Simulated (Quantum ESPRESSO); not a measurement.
# Dielectric function and optical constants of TePb, part 2 of 2

Wanted: where TePb starts to absorb, how strongly, and its refractive index.

Quantum ESPRESSO 7.5; DFT, PBE, plane waves with norm-conserving potentials (PseudoDojo), scalar-relativistic, independent-particle optical response without local fields and without the non-local commutator.

So far. Step 2 (Ground state): There is a gap, 0.74 eV on this mesh (points off the mesh can give less), so no carriers' term is needed.

### 3. Ground state with the final occupations

Level of this step: DFT, PBE, plane waves with norm-conserving potentials (PseudoDojo), scalar-relativistic, ground state (Quantum ESPRESSO).

With the gap or the metal settled, the ground state is repeated with the fitting occupations, and the later steps take its density.

The input, scf.in:

```
&control
  calculation = 'scf'
  prefix = 'x'
  outdir = './tmp'
  pseudo_dir = './'
  verbosity = 'high'
/
&system
  ibrav = 0
  nat = 2
  ntyp = 2
  ecutwfc = 70
  occupations = 'fixed'
/
&electrons
  conv_thr = 1e-09
  electron_maxstep = 100
/
ATOMIC_SPECIES
  Pb 1.0 Pb.upf
  Te 1.0 Te.upf
CELL_PARAMETERS angstrom
  0.000000000000 3.231000000000 3.231000000000
  3.231000000000 0.000000000000 3.231000000000
  3.231000000000 3.231000000000 0.000000000000
ATOMIC_POSITIONS crystal
  Pb 0.000000000000 0.000000000000 0.000000000000
  Te 0.500000000000 0.500000000000 0.500000000000
K_POINTS automatic
  6 6 6 0 0 0
```

Started as:

```console
$ mpirun -n 4 pw.x -nk 4 -in scf.in
```

The log of the run:

```text
[banner, memory and clock lines left out]

     using ibrav=0 with symmetry is DISCOURAGED, use correct ibrav instead

     G-vector sticks info

     bravais-lattice index     =            0
     lattice parameter (alat)  =       8.6348  a.u.
     unit-cell volume          =     455.2369 (a.u.)^3
     number of atoms/cell      =            2
     number of atomic types    =            2
     number of electrons       =        30.00
     number of Kohn-Sham states=           15
     kinetic-energy cutoff     =      70.0000  Ry
     charge density cutoff     =     280.0000  Ry
     scf convergence threshold =      1.0E-09
     mixing beta               =       0.7000
     number of iterations used =            8  plain     mixing
     Exchange-correlation= PBE
                           (   1   4   3   4   0   0   0)

     celldm(1)=   8.634771  celldm(2)=   0.000000  celldm(3)=   0.000000
     celldm(4)=   0.000000  celldm(5)=   0.000000  celldm(6)=   0.000000

     crystal axes: (cart. coord. in units of alat)
               a(1) = (   0.000000   0.707107   0.707107 )
               a(2) = (   0.707107   0.000000   0.707107 )
               a(3) = (   0.707107   0.707107   0.000000 )

     reciprocal axes: (cart. coord. in units 2 pi/alat)
               b(1) = ( -0.707107  0.707107  0.707107 )
               b(2) = (  0.707107 -0.707107  0.707107 )
               b(3) = (  0.707107  0.707107 -0.707107 )

     ./Pb.upf
     Pseudo is Norm-conserving + core correction, Zval = 14.0
     Generated using ONCVPSP code by D. R. Hamann
     Using radial grid of 1678 points,  6 beta functions with:
                l(1) =   0
                l(2) =   0
                l(3) =   1
                l(4) =   1
                l(5) =   2
                l(6) =   2

     ./Te.upf
     Pseudo is Norm-conserving + core correction, Zval = 16.0
     Generated using ONCVPSP code by D. R. Hamann
     Using radial grid of 1294 points,  6 beta functions with:
                l(1) =   0
                l(2) =   0
                l(3) =   1
                l(4) =   1
                l(5) =   2
                l(6) =   2

     atomic species   valence    mass     pseudopotential
     Pb               14.00     1.00000     Pb( 1.00)
     Te               16.00     1.00000     Te( 1.00)

     48 Sym. Ops., with inversion, found

                                    s                        frac. trans.

     [... symmetry matrices left out ...]
   Cartesian axes

     site n.     atom                  positions (alat units)
         1        Pb     tau(   1) = (   0.0000000   0.0000000   0.0000000  )
         2        Te     tau(   2) = (   0.7071068   0.7071068   0.7071068  )

   Crystallographic axes

     site n.     atom                  positions (cryst. coord.)
         1        Pb     tau(   1) = (  0.0000000  0.0000000  0.0000000  )
         2        Te     tau(   2) = (  0.5000000  0.5000000  0.5000000  )

     number of k points=    16
                       cart. coord. in units 2pi/alat
        k(    1) = (   0.0000000   0.0000000   0.0000000), wk =   0.0092593
        k(    2) = (   0.1178511   0.1178511  -0.1178511), wk =   0.0740741
        k(    3) = (   0.2357023   0.2357023  -0.2357023), wk =   0.0740741
        k(    4) = (  -0.3535534  -0.3535534   0.3535534), wk =   0.0370370
        k(    5) = (   0.2357023   0.0000000  -0.0000000), wk =   0.0555556
        k(    6) = (   0.3535534   0.1178511  -0.1178511), wk =   0.2222222
        k(    7) = (  -0.2357023  -0.4714045   0.4714045), wk =   0.2222222
        k(    8) = (  -0.1178511  -0.3535534   0.3535534), wk =   0.2222222
        k(    9) = (   0.0000000  -0.2357023   0.2357023), wk =   0.1111111
        k(   10) = (   0.4714045   0.0000000  -0.0000000), wk =   0.0555556
        k(   11) = (  -0.1178511  -0.5892557   0.5892557), wk =   0.2222222
        k(   12) = (  -0.0000000  -0.4714045   0.4714045), wk =   0.1111111
        k(   13) = (  -0.7071068   0.0000000   0.0000000), wk =   0.0277778
        k(   14) = (  -0.2357023  -0.4714045   0.7071068), wk =   0.2222222
        k(   15) = (  -0.1178511  -0.3535534   0.5892557), wk =   0.2222222
        k(   16) = (  -0.7071068   0.2357023   0.0000000), wk =   0.1111111

                       cryst. coord.
[...]
k(    9) = (   0.0000000   0.1666667  -0.1666667), wk =   0.1111111
        k(   10) = (  -0.0000000   0.3333333   0.3333333), wk =   0.0555556
        k(   11) = (   0.0000000   0.3333333  -0.5000000), wk =   0.2222222
        k(   12) = (   0.0000000   0.3333333  -0.3333333), wk =   0.1111111
        k(   13) = (   0.0000000  -0.5000000  -0.5000000), wk =   0.0277778
        k(   14) = (   0.1666667   0.3333333  -0.5000000), wk =   0.2222222
        k(   15) = (   0.1666667   0.3333333  -0.3333333), wk =   0.2222222
        k(   16) = (   0.1666667  -0.5000000  -0.3333333), wk =   0.1111111

     Dense  grid:    35845 G-vectors     FFT dimensions: (  45,  45,  45)

     Initial potential from superposition of free atoms

     starting charge      29.9977, renormalised to      30.0000
     Starting wfcs are   18 randomized atomic wfcs

     Self-consistent Calculation

     iteration #  1     ecut=    70.00 Ry     beta= 0.70
     Davidson diagonalization with overlap

            56 MiB given to the printing process from OS
            27 MiB allocation reported by mallinfo(arena+hblkhd)
------------------
     ethr =  1.00E-02,  avg # of iterations =  2.0

     Threshold (ethr) on eigenvalues was too large:
     Diagonalizing with lowered threshold

     Davidson diagonalization with overlap

            61 MiB given to the printing process from OS
            31 MiB allocation reported by mallinfo(arena+hblkhd)
------------------
     ethr =  1.32E-04,  avg # of iterations =  3.8

     total energy              =    -350.52845239 Ry
     estimated scf accuracy    <       0.03473395 Ry

     iteration #  2     ecut=    70.00 Ry     beta= 0.70
     Davidson diagonalization with overlap

            71 MiB given to the printing process from OS
            41 MiB allocation reported by mallinfo(arena+hblkhd)
------------------
     ethr =  1.16E-04,  avg # of iterations =  3.8

     total energy              =    -350.53829656 Ry
     estimated scf accuracy    <       0.01356924 Ry

     iteration #  3     ecut=    70.00 Ry     beta= 0.70
     Davidson diagonalization with overlap

            72 MiB given to the printing process from OS
            42 MiB allocation reported by mallinfo(arena+hblkhd)
------------------
     ethr =  4.52E-05,  avg # of iterations =  3.2

     total energy              =    -350.54110449 Ry
     estimated scf accuracy    <       0.00012528 Ry

     iteration #  4     ecut=    70.00 Ry     beta= 0.70
     Davidson diagonalization with overlap

            73 MiB given to the printing process from OS
            43 MiB allocation reported by mallinfo(arena+hblkhd)
------------------
     ethr =  4.18E-07,  avg # of iterations =  5.5

     total energy              =    -350.54116574 Ry
     estimated scf accuracy    <       0.00010561 Ry

     iteration #  5     ecut=    70.00 Ry     beta= 0.70
     Davidson diagonalization with overlap

            74 MiB given to the printing process from OS
            44 MiB allocation reported by mallinfo(arena+hblkhd)
------------------
     ethr =  3.52E-07,  avg # of iterations =  3.7

     total energy              =    -350.54119650 Ry
     estimated scf accuracy    <       0.00000673 Ry

     iteration #  6     ecut=    70.00 Ry     beta= 0.70
     Davidson diagonalization with overlap

            75 MiB given to the printing process from OS
            45 MiB allocation reported by mallinfo(arena+hblkhd)
------------------
     ethr =  2.24E-08,  avg # of iterations =  3.5

     total energy              =    -350.54119797 Ry
     estimated scf accuracy    <       0.00000006 Ry

     iteration #  7     ecut=    70.00 Ry     beta= 0.70
     Davidson diagonalization with overlap

            76 MiB given to the printing process from OS
            46 MiB allocation reported by mallinfo(arena+hblkhd)
------------------
     ethr =  2.00E-10,  avg # of iterations =  5.7

     total energy              =    -350.54119804 Ry
     estimated scf accuracy    <       0.00000006 Ry

     iteration #  8     ecut=    70.00 Ry     beta= 0.70
     Davidson diagonalization with overlap

            77 MiB given to the printing process from OS
            47 MiB allocation reported by mallinfo(arena+hblkhd)
------------------
     ethr =  2.00E-10,  avg # of iterations =  3.7

     total energy              =    -350.54119806 Ry
     estimated scf accuracy    <          6.4E-09 Ry

     iteration #  9     ecut=    70.00 Ry     beta= 0.70
     Davidson diagonalization with overlap

            78 MiB given to the printing process from OS
            49 MiB allocation reported by mallinfo(arena+hblkhd)
------------------
     ethr =  2.14E-11,  avg # of iterations =  3.2

     End of self-consistent calculation

          k = 0.0000 0.0000 0.0000 (  4573 PWs)   bands (ev):

   -27.1665 -27.1665 -27.1617 -27.1617 -27.1617  -7.6806  -7.6806  -7.6737
    -7.6737  -7.6737  -2.9887   3.4271   7.6943   7.6943   7.6943

     occupation numbers
     1.0000   1.0000   1.0000   1.0000   1.0000   1.0000   1.0000   1.0000
     1.0000   1.0000   1.0000   1.0000   1.0000   1.0000   1.0000

          k = 0.1179 0.1179-0.1179 (  4498 PWs)   bands (ev):

   -27.1664 -27.1664 -27.1616 -27.1615 -27.1615  -7.6842  -7.6842  -7.6731
    -7.6698  -7.6698  -2.7526   2.7012   7.7642   7.7642   8.0794

     occupation numbers
     1.0000   1.0000   1.0000   1.0000   1.0000   1.0000   1.0000   1.0000
     1.0000   1.0000   1.0000   1.0000   1.0000   1.0000   1.0000

          k = 0.2357 0.2357-0.2357 (  4546 PWs)   bands (ev):

   -27.1663 -27.1663 -27.1615 -27.1613 -27.1613  -7.6925  -7.6925  -7.6720
    -7.6609  -7.6609  -2.1084   1.3075   7.9743   7.9743   8.6528

     occupation numbers
     1.0000   1.0000   1.0000   1.0000   1.0000   1.0000   1.0000   1.0000
     1.0000   1.0000   1.0000   1.0000   1.0000   1.0000   1.0000

          k =-0.3536-0.3536 0.3536 (  4476 PWs)   bands (ev):

   -27.1663 -27.1663 -27.1614 -27.1612 -27.1612  -7.6967  -7.6967  -7.6715
    -7.6563  -7.6563  -1.5573   0.4464   8.1454   8.1454   9.0348

     occupation numbers
     1.0000   1.0000   1.0000   1.0000   1.0000   1.0000   1.0000   1.0000
     1.0000   1.0000   1.0000   1.0000   1.0000   1.0000   1.0000

     [... further k points left out ...]

     highest occupied level (ev):     9.0348

!    total energy              =    -350.54119806 Ry
     estimated scf accuracy    <          5.8E-11 Ry

     The total energy is the sum of the following terms:
     one-electron contribution =    -133.49123260 Ry
     hartree contribution      =      81.89448695 Ry
     xc contribution           =     -89.25876137 Ry
     ewald contribution        =    -209.68569103 Ry

     convergence has been achieved in   9 iterations

     XML data file, charge density, pseudopotentials, collected wavefunctions

                                        0.00s GPU  (     202 calls)
```

Elapsed: 6.7 s, on 4 MPI ranks of Arm Neoverse V1, shared host; peak memory 0.08 GiB; 26 s of CPU time.

### 4. Bands on the whole mesh, 9×9×9

At the fixed density, many empty bands are solved on the mesh of the response, since the spectrum sums over them.

This step: DFT, PBE, plane waves with norm-conserving potentials (PseudoDojo), scalar-relativistic, bands at fixed density (Quantum ESPRESSO 7.5).

nscf.in, as its differences from scf.in of step 3:

```diff
@@ -1,3 +1,3 @@
 &control
-  calculation = 'scf'
+  calculation = 'nscf'
   prefix = 'x'
@@ -5,3 +5,2 @@
   pseudo_dir = './'
-  verbosity = 'high'
 /
@@ -13,2 +12,5 @@
   occupations = 'fixed'
+  nbnd = 42
+  nosym = .true.
+  noinv = .true.
 /
@@ -17,2 +19,3 @@
   electron_maxstep = 100
+  diago_full_acc = .true.
 /
@@ -29,2 +32,2 @@
 K_POINTS automatic
-  6 6 6 0 0 0
+  9 9 9 0 0 0
```

Started as:

```console
$ mpirun -n 4 pw.x -nk 4 -in nscf.in
```

The log of the run:

```text
[banner, memory and clock lines left out]

     Atomic positions and unit cell read from directory:

     G-vector sticks info

     bravais-lattice index     =            0
     lattice parameter (alat)  =       8.6348  a.u.
     unit-cell volume          =     455.2369 (a.u.)^3
     number of atoms/cell      =            2
     number of atomic types    =            2
     number of electrons       =        30.00
     number of Kohn-Sham states=           42
     kinetic-energy cutoff     =      70.0000  Ry
     charge density cutoff     =     280.0000  Ry
     Exchange-correlation= PBE
                           (   1   4   3   4   0   0   0)

     celldm(1)=   8.634771  celldm(2)=   0.000000  celldm(3)=   0.000000
     celldm(4)=   0.000000  celldm(5)=   0.000000  celldm(6)=   0.000000

     crystal axes: (cart. coord. in units of alat)
               a(1) = (   0.000000   0.707107   0.707107 )
               a(2) = (   0.707107   0.000000   0.707107 )
               a(3) = (   0.707107   0.707107   0.000000 )

     reciprocal axes: (cart. coord. in units 2 pi/alat)
               b(1) = ( -0.707107  0.707107  0.707107 )
               b(2) = (  0.707107 -0.707107  0.707107 )
               b(3) = (  0.707107  0.707107 -0.707107 )

     ./Pb.upf
     Pseudo is Norm-conserving + core correction, Zval = 14.0
     Generated using ONCVPSP code by D. R. Hamann
     Using radial grid of 1678 points,  6 beta functions with:
                l(1) =   0
                l(2) =   0
                l(3) =   1
                l(4) =   1
                l(5) =   2
                l(6) =   2

     ./Te.upf
     Pseudo is Norm-conserving + core correction, Zval = 16.0
     Generated using ONCVPSP code by D. R. Hamann
     Using radial grid of 1294 points,  6 beta functions with:
                l(1) =   0
                l(2) =   0
                l(3) =   1
                l(4) =   1
                l(5) =   2
                l(6) =   2

     atomic species   valence    mass     pseudopotential
     Pb               14.00     1.00000     Pb( 1.00)
     Te               16.00     1.00000     Te( 1.00)

     No symmetry found

   Cartesian axes

     site n.     atom                  positions (alat units)
         1        Pb     tau(   1) = (   0.0000000   0.0000000   0.0000000  )
         2        Te     tau(   2) = (   0.7071068   0.7071068   0.7071068  )

     number of k points=   729

     Number of k-points >= 100: set verbosity='high' to print them.

     Dense  grid:    35845 G-vectors     FFT dimensions: (  45,  45,  45)

     The potential is recalculated from file :

     Starting wfcs are   18 randomized atomic wfcs +   24 random wfcs

     Band Structure Calculation
     Davidson diagonalization with overlap

     ethr =  3.33E-12,  avg # of iterations = 43.8

     End of band structure calculation

     Number of k-points >= 100: set verbosity='high' to print the bands.

     highest occupied, lowest unoccupied level (ev):     8.9664    9.8797

     XML data file, pseudopotentials, collected wavefunctions

                                        0.00s GPU  (    9200 calls)

[... left out ...]
ulation
     Davidson diagonalization with overlap

     ethr =  3.33E-12,  avg # of iterations = 43.8

     End of band structure calculation

     Number of k-points >= 100: set verbosity='high' to print the bands.

     highest occupied, lowest unoccupied level (ev):     8.9664    9.8797

     XML data file, pseudopotentials, collected wavefunctions

                                        0.00s GPU  (    9200 calls)
```

It took 9.1 min on 4 MPI ranks; peak memory 0.07 GiB.

### 5. Dielectric function

The spectrum is a sum over vertical transitions between filled and empty bands at the fixed density, so many empty bands are needed.

This step: DFT, PBE, plane waves with norm-conserving potentials (PseudoDojo), scalar-relativistic, independent-particle optical response without local fields and without the non-local commutator (Quantum ESPRESSO 7.5).

The input, epsilon.in:

```
&inputpp
  prefix = 'x'
  outdir = './tmp'
  calculation = 'eps'
/
&energy_grid
  smeartype = 'gauss'
  intersmear = 0.4
  wmin = 0.0
  wmax = 22
  nw = 500
/
```

Started as:

```console
$ mpirun -n 4 epsilon.x -nk 4 -in epsilon.in
```

The log of the run:

```text
[banner, memory and clock lines left out]

     Broadcasting variables...

     IMPORTANT: XC functional enforced from input :
     Exchange-correlation= PBE
                           (   1   4   3   4   0   0   0)
     Any further DFT definition will be discarded

     G-vector sticks info

     Fermi energy [eV] is:  8.96644
     The system is a dielectric...
     metallic system: redefining wmin =     0.000000

     Performing eps calculation...

     xx,yy,zz plasmon frequences [eV] are:    12.769553768   12.769553697   12.769553737
```

The job ended after 2.8 s (4 MPI ranks; peak memory 0.05 GiB; 11 s of CPU time).

Read-outs, printed or worked out from the files:

* electronic dielectric constant ε∞, mean over x, y and z (by symmetry where fewer were run): 20.64
* centre of weight of the strongest loss peak in the window: 13.62 eV

The Im ε, any direction has structure finer than the step of the table below, so its rows give means over 2 eV, whole bins alone (the curve runs from 0 to 22 eV). Peaks (eV: height): 1.9: 43.8.

Sum at mesh points, not converged in k; values under the direct gap are tails of Lorentzian lines. Im ε, any direction against photon energy; means over each step:

```csv
photon energy (eV),"Im ε, any direction"
2,23.0
4,4.11
6,2.99
8,2.07
10,1.05
12,0.528
14,0.326
16,0.217
18,0.150
20,0.129
```

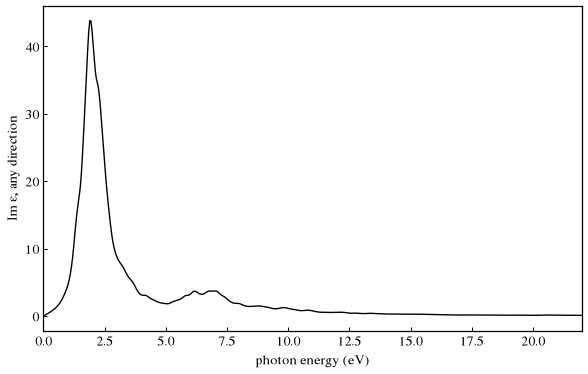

Im ε, any direction against photon energy.

Sum at mesh points, not converged in k. The reflectivity at normal incidence, any direction by photon energy; read off at these points:

```csv
photon energy (eV),"reflectivity at normal incidence, any direction (%)"
0.0,40.9
1.0,46.1
2.0,63.3
2.8,70.2
3.0,67.3
4.0,61.3
5.0,34.6
6.0,22.2
7.0,33.2
7.6,43.6
8.0,39.8
9.0,34.8
10.0,33.9
10.4,36.0
11.0,35.8
11.2,36.7
12.0,24.5
13.0,22.8
14.0,14.9
15.0,9.04
16.0,7.58
17.0,4.03
18.0,2.55
19.0,1.97
20.0,1.28
21.0,1.32
22.0,0.984
```

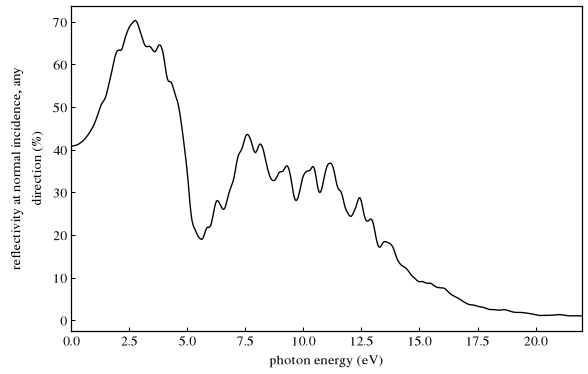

Reflectivity at normal incidence, any direction, plotted against photon energy.

Sum at mesh points, not converged in k; values under the direct gap are tails of Lorentzian lines. The loss function −Im 1/ε at q → 0, any direction by energy loss; read off at these points:

```csv
energy loss (eV),"loss function −Im 1/ε at q → 0, any direction"
0.0,0
2.0,0.0237
4.0,0.120
5.2,0.496
6.0,0.302
8.0,0.367
10.0,0.659
12.0,1.69
13.1,2.72
14.0,2.65
16.0,1.45
18.0,0.472
20.0,0.246
22.0,0.211
```

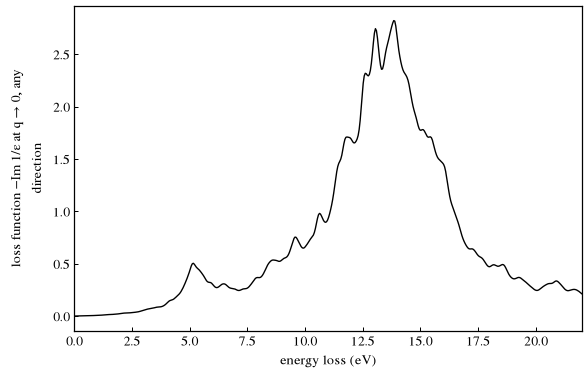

Loss function −Im 1/ε at q → 0, any direction against energy loss.

At chosen wavelengths:

```csv
wavelength (nm),n,k,R (%),1/α
1550,4.94,0.279,44.1,441 nm
1064,5.50,0.719,48.6,118 nm
532,3.37,4.577,66.4,9.2 nm
450,1.67,3.919,70.3,9.1 nm
405,1.31,3.181,66.2,10 nm
365,1.11,2.818,64.2,10 nm
248,0.75,1.230,34.6,16 nm
```

Below the direct gap, k and the depth come from the tails of the Lorentzian lines, not from transitions.

### 6. Outcome

| Quantity | Value |
| --- | --- |
| electronic dielectric constant ε∞, mean over x, y and z (by symmetry where fewer were run) (independent particles) | 20.6 |
| centre of weight of the strongest loss peak in the window, first axis | 13.6 eV |

At this level (PBE, independent particles) TePb has ε∞ = 20.6 and n = 4.94 at 1550 nm. Excitons and phonon-assisted transitions are missing, and so are local fields; PBE gaps are as a rule too small, which pulls the onset down and ε∞ up, while the missing spin-orbit coupling works the other way with such heavy atoms. Spin-orbit coupling is left out although heavy atoms are present. epsilon.x leaves out the commutator of the non-local potential, so its intensities are off, as a rule too high. The sum runs over mesh points 0.19 Å⁻¹ apart with no interpolation, so peaks are partly noise of the mesh; over so small a direct gap single mesh points weigh heavily, so ε∞, n and their changes from run to run can be far off.

[Machine, clock, banner and «Message from routine» lines are left out of the logs.]

[Logs are printed without paths, hosts, clocks, repeated set-up lines and the standing remarks that a program may print on its own settings, such as how far it seeks lower states.]

[Hosts, paths, dates, database ids (printed as entryN), source tags and the programs' standing remarks are cut or masked in the printed files.]
